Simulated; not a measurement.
# Geometry relaxation of ThIrSi (part 1 of 2)

System: ThIrSi (I4₁md, 6 atoms in the cell).
Method: DFT PBE, scalar-relativistic, plane waves, PAW, no spin polarisation.

The structure derives from a Materials Project entry. It belongs to a series of runs on one base structure; here: volume 21.613 Å³/atom. Figures and captions count atoms from 1; the log counts them from 0 in places.

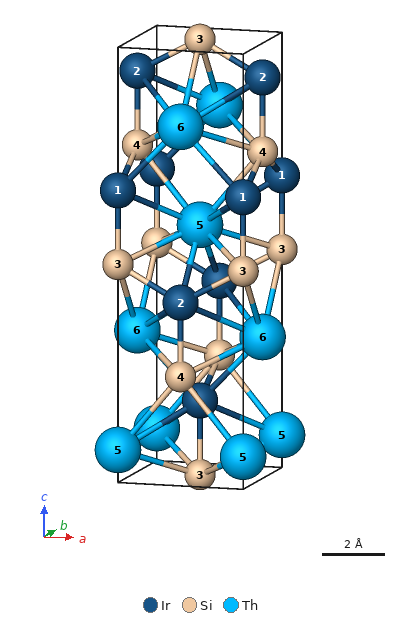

Fig. 1: The structure as given in the input (ball-and-stick view of the cell 2 times as large as that of the calculation, set on its symmetry axes, seen slightly off an axis; atoms are numbered from 1 in the order of the input). Near neighbours in the crystal (not all of them lie inside the picture): Ir has 3 Si at 2.42 to 2.44 Å and 6 Th at 3.06 to 3.31 Å; Si has 3 Ir at 2.42 to 2.44 Å and 6 Th at 3.19 to 3.30 Å; Th has 6 Ir at 3.06 to 3.31 Å and 6 Si at 3.19 to 3.30 Å.

### Summary

```csv
quantity,value
outcome,converged
space group (tolerance 0.01 Å),I4₁md (109)
electrons treated,66
free energy,−51615.6459 eV
Fermi energy,15.252 eV
gap on the k-point mesh,none (metallic)
pressure,−3.46 GPa
final volume,129.68 Å³
largest force (length of the vector) at the end,0.007 eV/Å
final cell,"a = 7.827 Å, b = 7.827 Å, c = 7.827 Å, α = 148.61°, β = 148.61°, γ = 44.99°"
hardware,"8 threads of Arm Neoverse V1, 24 GiB of memory available, shared host"
wall time,11 s (CPU time 81 s)
peak memory,0.64 GiB
```

### Remarks

Spin–orbit coupling is left out, which matters for Ir and Th.

### Input
```yaml
crystal:
  lattice:
    - [-2.1262099999, 2.1262099999, 7.1713299716]
    - [2.1262099999, -2.1262099999, 7.1713299716]
    - [2.1262099999, 2.1262099999, -7.1713299716]
  atoms:
    - { symbol: Ir, position: [0.6711234333, 0.6711234333, 0.0] }
    - { symbol: Ir, position: [0.4211234333, 0.9211234333, 0.5] }
    - { symbol: Si, position: [0.5009814096, 0.5009814096, 0.0] }
    - { symbol: Si, position: [0.2509814096, 0.7509814096, 0.5] }
    - { symbol: Th, position: [0.0748951572, 0.0748951572, 0.0] }
    - { symbol: Th, position: [0.8248951572, 0.3248951572, 0.5] }
basis:
  ecutwfc: 420
  ecutrho_ratio: 4
kpoints:
  mp_grid: { grid: [6, 6, 6] }
hamiltonian:
  xc: pbe
scf:
  occupations: { method: gaussian, width: 0.05 }
output:
  forces: true
  stress: true
  eigenvalues: true
relax:
  f_tol: 0.04
  max_steps: 40
  cell: { stress_tol: 0.4, fix: [volume] }
```

Run as:
```bash
dft run input.yaml --threads 8 --pin off --max-ram 12288MiB --backend cpu --events-out ev --progress --plain --runs-dir out
```

### Log
```
basis.fft_grid_basis auto: the FFT boxes are laid along the combinations [[1, 0, 1], [0, 1, 1], [0, 0, 1]] of the cell's own vectors, 4.252, 4.252 and 7.776 Å long. The dense box has 30×30×54 points. Along the cell's own vectors, as sized, it would have 54×54×54, 3.24 times as many. Of the 8 symmetry operations that the crystal satisfies within crystal.symmetry.tolerance (time reversal apart; of a slab, those that keep its plane) the dense box along the cell's own vectors carries 8, and the one as laid loses 6 of those. basis.fft_grid_basis: typed keeps the cell's own vectors: state it where this run's energies or levels are differenced outside the engine with another run's, or held beside a run that keeps those vectors.
Engine: dft, aarch64-unknown-linux-gnu
Pseudopotentials: kind: paw
Pseudopotential: Ir, paw, valence charge 17, recommended cutoff 420 eV (normal), Ir.paw
Pseudopotential: Si, paw, valence charge 4, recommended cutoff 420 eV (normal), Si.paw
Pseudopotential: Th, paw, valence charge 12, recommended cutoff 420 eV (normal), Th.paw
Functional definition: PBE
  parameter kappa = 0.804
  parameter beta = 0.06672455060314922
  exchange = pbe_x(kappa = kappa, mu = beta*pi^2/3)
  correlation = pbe_c(beta = beta)
Crystal: 6 atoms, lattice volume = 129.680 Å³
Basis set: ecut = 420 eV, 2519 PW (Γ), FFT grids on a1+a3, a2+a3, a3, exchange–correlation on 60×60×108 points (8 copies of the dense FFT grid, shifted against one another)
Bands: 40, of which v1, the nominal top of the filled ones, is band 33 counted from 1 (32 counted from 0)
Symmetry: 8 space group operations
Space group: I41md (ITA 109), of the structure as read, at distance tolerance 5.1e-5 Å
k-points: 30 of 216 (time reversal used)
Non-local potential: Ir, projectors of the file, l = 0: 3, l = 1: 2, l = 2: 2, l = 3: 1
Non-local potential: Si, projectors of the file, l = 0: 2, l = 1: 2, l = 2: 2
Non-local potential: Th, projectors of the file, l = 0: 3, l = 1: 2, l = 2: 2, l = 3: 3
PAW form: soft (Blöchl's): semilocal exchange-correlation on the pseudo side does not see the compensation charge
PAW one-centre angular grid: Ir, 590 points (default); XC on 64 Gauss nodes
PAW one-centre angular grid: Si, 110 points (default); XC on 64 Gauss nodes
PAW one-centre angular grid: Th, 590 points (default); XC on 64 Gauss nodes
Initial density: superposition of atomic densities (neutral atoms: chi_scale 0, normalization atom), corrected by the library's trained network
Initial wavefunctions: pseudopotential atomic-orbital guess
Functional: x = pbe(κ = 0.804, μ = 0.2195149727645171), c = pbe(β = 0.06672455060314922)
SCF iter   1: F=—  HF=-51615.636655 eV  |F-HF|=—  |Δ(HF+E_count)|=         —  Δρ=5.46e-3  dr2=2.82e-2  ethr=1.77e-3  ⟨swp⟩=6.2  Hψ=4883  notcnv=0
preconditioner: auto → Kerker (q_TF=auto, 2.438 Å⁻¹)  [metal: Δε(μ)=0.031 eV  Ē_g=8.435 eV  σ=0.050 eV  W_gap=0.32  n_scr=32 (ndim 8)  ℏωp=22.1 eV  f_vac=0.000  D(μ)=2.94/eV (n_scr^D=20)]
SCF iter   2: F=—  HF=-51615.637907 eV  |F-HF|=—  |Δ(HF+E_count)|=   1.25e-3  Δρ=2.98e-3  dr2=8.41e-3  ethr=4.27e-5  ⟨swp⟩=2.4  Hψ=2004  notcnv=0  defer=45
SCF iter   3: F=—  HF=-51615.638226 eV  |F-HF|=—  |Δ(HF+E_count)|=   3.19e-4  Δρ=1.40e-3  dr2=2.41e-3  ethr=1.27e-5  ⟨swp⟩=2.1  Hψ=1591  notcnv=0  defer=45
SCF iter   4: F=—  HF=-51615.638194 eV  |F-HF|=—  |Δ(HF+E_count)|=   3.23e-5  Δρ=2.58e-4  dr2=1.40e-4  ethr=3.66e-6  ⟨swp⟩=2.1  Hψ=1524  notcnv=0  defer=45
SCF iter   5: F=—  HF=-51615.638177 eV  |F-HF|=—  |Δ(HF+E_count)|=   1.64e-5  Δρ=7.24e-5  dr2=7.59e-6  ethr=2.12e-7  ⟨swp⟩=2.2  Hψ=1513  notcnv=0  defer=45
SCF iter   6: F=—  HF=-51615.638191 eV  |F-HF|=—  |Δ(HF+E_count)|=   1.35e-5  Δρ=1.75e-5  dr2=5.52e-7  ethr=1.15e-8  ⟨swp⟩=2.4  Hψ=1871  notcnv=0  defer=52
SCF iter   7: F=-51615.638191 eV  HF=-51615.638191 eV  |F-HF|=1.72e-9  |Δ(HF+E_count)|=   2.04e-8  Δρ=3.41e-6  dr2=1.79e-8  ethr=1.52e-10  ⟨swp⟩=13.8  Hψ=5821  notcnv=0
SCF 1 converged in 7 iterations: F = -51615.638191 eV  dr2 = 1.79e-8
  greatest PAW one-centre occupation: 1.000 electrons in one spin orbital (limit 2), on the Ir atom at site 1 (counted from 0), in its partial waves of l = 0
relax step   1: F+E_penalty+E_count = -51615.63819094 eV  Δ(F+E_penalty+E_count) = +0.000e0 eV  max|allowed force component| = 1.271e-1 eV/Å  Δτ_max = 0.0000 Å  P = -3.134 GPa  Ω = 129.680 Å³  fix = [volume]  reactions: volume -3.134 GPa  (7 SCF iters, dr2 threshold 1.00e-7 eV, accepted)
Basis set: ecut = 420 eV, 2505 PW (Γ), FFT grids on a1+a3, a2+a3, a3, exchange–correlation on 60×60×108 points (8 copies of the dense FFT grid, shifted against one another)
Initial density: handed on by an earlier stage of this run
Initial wavefunctions: those handed on with the density
iter 1 solved again at ethr=1.57e-5 eV; its pass at ethr=3.10e-3 eV (dr2=1.04e-2 eV) is discarded
SCF iter   1: F=—  HF=-51615.648151 eV  |F-HF|=—  |Δ(HF+E_count)|=         —  Δρ=2.52e-3  dr2=1.05e-2  ethr=1.57e-5  ⟨swp⟩=1.6  Hψ=6920  notcnv=0
preconditioner: auto → Kerker (q_TF=auto, 2.438 Å⁻¹)  [metal: Δε(μ)=0.032 eV  Ē_g=8.435 eV  σ=0.050 eV  W_gap=0.34  n_scr=32 (ndim 8)  ℏωp=22.1 eV  f_vac=0.000  D(μ)=3.45/eV (n_scr^D=24)]
SCF iter   2: F=—  HF=-51615.646285 eV  |F-HF|=—  |Δ(HF+E_count)|=   1.87e-3  Δρ=1.46e-3  dr2=3.92e-3  ethr=1.57e-5  ⟨swp⟩=1.0  Hψ=1200  notcnv=0
SCF iter   3: F=—  HF=-51615.645287 eV  |F-HF|=—  |Δ(HF+E_count)|=   9.98e-4  Δρ=5.54e-4  dr2=7.32e-4  ethr=5.94e-6  ⟨swp⟩=2.0  Hψ=1789  notcnv=0
SCF iter   4: F=—  HF=-51615.645176 eV  |F-HF|=—  |Δ(HF+E_count)|=   1.11e-4  Δρ=1.56e-4  dr2=2.22e-5  ethr=1.11e-6  ⟨swp⟩=2.0  Hψ=1603  notcnv=0
SCF iter   5: F=—  HF=-51615.645181 eV  |F-HF|=—  |Δ(HF+E_count)|=   5.31e-6  Δρ=3.22e-5  dr2=2.19e-6  ethr=3.37e-8  ⟨swp⟩=2.0  Hψ=1702  notcnv=0
SCF iter   6: F=-51615.645181 eV  HF=-51615.645181 eV  |F-HF|=1.65e-8  |Δ(HF+E_count)|=   2.11e-7  Δρ=7.56e-6  dr2=8.74e-8  ethr=9.09e-10  ⟨swp⟩=11.0  Hψ=5725  notcnv=0
SCF 2 converged in 6 iterations: F = -51615.645181 eV  dr2 = 8.74e-8
relax step   2: F+E_penalty+E_count = -51615.64518099 eV  Δ(F+E_penalty+E_count) = -6.990e-3 eV  max|allowed force component| = 4.310e-2 eV/Å  Δτ_max = 0.0303 Å  P = -3.453 GPa  Ω = 129.680 Å³  energy of the carried Pulay correction = +8.827e-18 eV  fix = [volume]  reactions: volume -3.453 GPa  (6 SCF iters, dr2 threshold 6.00e-7 eV, accepted)
iter 1 solved again at ethr=8.81e-7 eV; its pass at ethr=3.10e-3 eV (dr2=5.82e-4 eV) is discarded
SCF iter   1: F=—  HF=-51615.646030 eV  |F-HF|=—  |Δ(HF+E_count)|=         —  Δρ=4.70e-4  dr2=5.10e-4  ethr=8.81e-7  ⟨swp⟩=2.4  Hψ=6796  notcnv=0
preconditioner: auto → Kerker (q_TF=auto, 2.438 Å⁻¹)  [metal: Δε(μ)=0.012 eV  Ē_g=8.431 eV  σ=0.050 eV  W_gap=0.13  n_scr=32 (ndim 8)  ℏωp=22.1 eV  f_vac=0.000  D(μ)=3.25/eV (n_scr^D=24)]
SCF iter   2: F=—  HF=-51615.645931 eV  |F-HF|=—  |Δ(HF+E_count)|=   9.88e-5  Δρ=2.74e-4  dr2=1.88e-4  ethr=7.72e-7  ⟨swp⟩=1.1  Hψ=1205  notcnv=0
SCF iter   3: F=—  HF=-51615.645868 eV  |F-HF|=—  |Δ(HF+E_count)|=   6.35e-5  Δρ=4.34e-5  dr2=4.58e-6  ethr=2.85e-7  ⟨swp⟩=2.0  Hψ=1710  notcnv=0
SCF iter   4: F=—  HF=-51615.645859 eV  |F-HF|=—  |Δ(HF+E_count)|=   8.30e-6  Δρ=1.56e-5  dr2=3.42e-7  ethr=6.94e-9  ⟨swp⟩=2.0  Hψ=1731  notcnv=0
iter 5 did not close the SCF: its close was put off for the readings that it lacked (scf_convergence_deferred on its scf_iter line)
SCF iter   5: F=-51615.645859 eV  HF=-51615.645859 eV  |F-HF|=9.97e-9  |Δ(HF+E_count)|=   1.79e-8  Δρ=4.16e-6  dr2=2.72e-8  ethr=5.18e-10  ⟨swp⟩=2.1  Hψ=1770  notcnv=0
SCF iter   6: F=-51615.645859 eV  HF=-51615.645859 eV  |F-HF|=3.06e-10  |Δ(HF+E_count)|=  8.51e-10  Δρ=7.85e-7  dr2=1.28e-9  ethr=4.13e-11  ⟨swp⟩=4.5  Hψ=4814  notcnv=0
SCF 3 converged in 6 iterations: F = -51615.645859 eV  dr2 = 1.28e-9
relax step   3: F+E_penalty+E_count = -51615.64585922 eV  Δ(F+E_penalty+E_count) = -6.782e-4 eV  max|allowed force component| = 6.580e-3 eV/Å  Δτ_max = 0.0053 Å  P = -3.459 GPa  Ω = 129.680 Å³  fix = [volume]  reactions: volume -3.459 GPa  (6 SCF iters, dr2 threshold 1.16e-7 eV, accepted)
Initial wavefunctions: pseudopotential atomic-orbital guess (no wavefunctions were taken with the density)
iter 1 solved again at ethr=3.98e-7 eV; its pass at ethr=3.10e-3 eV (dr2=2.63e-4 eV) is discarded
SCF iter   1: F=—  HF=-51615.645868 eV  |F-HF|=—  |Δ(HF+E_count)|=         —  Δρ=4.44e-5  dr2=8.69e-8  ethr=3.98e-7  ⟨swp⟩=3.5  Hψ=7906  notcnv=0
eigensolver tolerance schedule: the retry pair's looser diagonalisation over-reported the residual by 3023.94 of it (diagonalisation noise at 0.64 of the residual, at the tolerance the schedule requests for it); recorded, not acted on — ethr = c·dr2/N_el stays at c = 1.0e-1
preconditioner: auto → Kerker (q_TF=auto, 2.438 Å⁻¹)  [metal: Δε(μ)=0.013 eV  Ē_g=8.431 eV  σ=0.050 eV  W_gap=0.15  n_scr=32 (ndim 8)  ℏωp=22.1 eV  f_vac=0.000  D(μ)=3.29/eV (n_scr^D=24)]
SCF iter   2: F=—  HF=-51615.645873 eV  |F-HF|=—  |Δ(HF+E_count)|=   4.90e-6  Δρ=2.25e-5  dr2=2.10e-8  ethr=1.32e-10  ⟨swp⟩=3.1  Hψ=2940  notcnv=0
iter 3 did not close the SCF: its close was put off for the readings that it lacked (scf_convergence_deferred on its scf_iter line)
SCF iter   3: F=-51615.645875 eV  HF=-51615.645875 eV  |F-HF|=6.52e-9  |Δ(HF+E_count)|=   2.08e-6  Δρ=1.39e-6  dr2=3.97e-10  ethr=3.18e-11  ⟨swp⟩=2.5  Hψ=1909  notcnv=0
iter 4 did not close the SCF: its close was put off for the readings that it lacked (scf_convergence_deferred on its scf_iter line)
SCF iter   4: F=-51615.645875 eV  HF=-51615.645875 eV  |F-HF|=2.18e-11  |Δ(HF+E_count)|=   6.56e-9  Δρ=2.56e-7  dr2=8.87e-11  ethr=1.00e-12  ⟨swp⟩=1.5  Hψ=1517  notcnv=0
iter 5 did not close the SCF: its close was put off for the readings that it lacked (scf_convergence_deferred on its scf_iter line)
SCF iter   5: F=-51615.645875 eV  HF=-51615.645875 eV  |F-HF|=0.00e0  |Δ(HF+E_count)|=  7.28e-12  Δρ=6.19e-8  dr2=6.82e-12  ethr=1.00e-12  ⟨swp⟩=1.0  Hψ=1200  notcnv=0
iter 6 did not close the SCF: its close was put off for the readings that it lacked (scf_convergence_deferred on its scf_iter line)
SCF iter   6: F=-51615.645875 eV  HF=-51615.645875 eV  |F-HF|=1.46e-11  |Δ(HF+E_count)|=    0.00e0  Δρ=1.57e-8  dr2=3.23e-13  ethr=1.00e-12  ⟨swp⟩=1.0  Hψ=1200  notcnv=0
SCF iter   7: F=-51615.645875 eV  HF=-51615.645875 eV  |F-HF|=1.46e-11  |Δ(HF+E_count)|=  1.46e-11  Δρ=6.34e-9  dr2=7.50e-14  ethr=1.00e-12  ⟨swp⟩=5.0  Hψ=3174  notcnv=0
SCF 4 converged in 7 iterations: F = -51615.645875 eV  dr2 = 7.50e-14
relax step   4: F+E_penalty+E_count = -51615.64587510 eV  Δ(F+E_penalty+E_count) = -1.588e-5 eV  max|allowed force component| = 6.606e-3 eV/Å  Δτ_max = 0.0000 Å  P = -3.459 GPa  Ω = 129.680 Å³  fix = [volume]  reactions: volume -3.459 GPa  stress off target by 8.30e-3 GPa on what of the cell is left free  SCF on the basis re-selected at this cell (its energy is not comparable with the rows above)  (7 SCF iters)
```

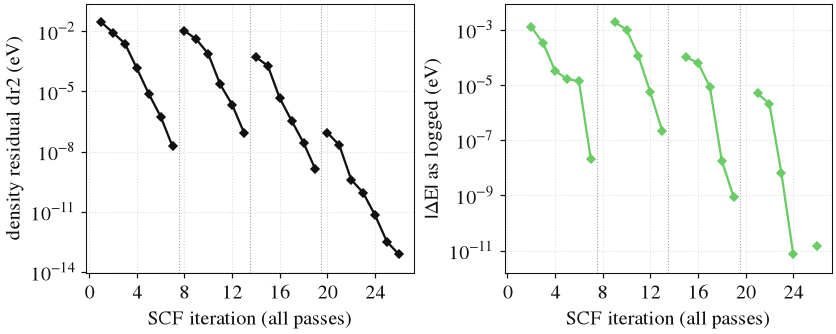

Fig. 2: Convergence of the self-consistent field: density residual dr2 and size of the energy change against the SCF iteration. The dotted lines part the SCF passes of the relaxation: geometry steps, rejected trials and re-solves on a re-selected basis. The passes take 7, 6, 6 and 7 iterations.
